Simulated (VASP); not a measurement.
# Electron bands of CdS, by element

CdS, cubic, space group Fm3̄m (No. 225), a = 5.506 Å. Calculated in VASP with the HSE06 functional (a plane-wave cutoff of 350 eV and 5 × 5 × 5 k-points). The size of the dots shows how much of each state lies on each element, as shares of the weight projected on atoms.

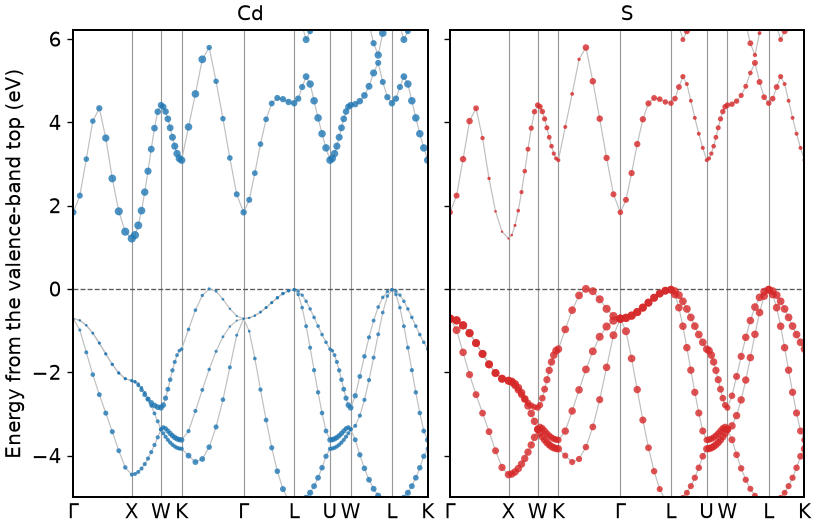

At the valence-band top, between K and Γ (about 44 % of the way from K), 86 % of the weight lies on S and 14 % on Cd. At the conduction-band bottom, at X, 93 % of the weight lies on Cd and 7 % on S. Along this path the valence-band top lies between K and Γ (about 44 % of the way from K) and the conduction-band bottom at X. The gap between them is 1.21 eV and indirect; the smallest vertical gap is 2.55 eV, at Γ. Spin–orbit coupling isn't included. This is not the usual form of CdS, which has the space group P6₃mc.

The run (VASP, SCF and bands, HSE06, CdS, 2 atoms, k-mesh 5×5×5, cutoff 350 eV) took 3.3 min on 4 MPI ranks of Intel Xeon 6975P-C (Granite Rapids), shared host.
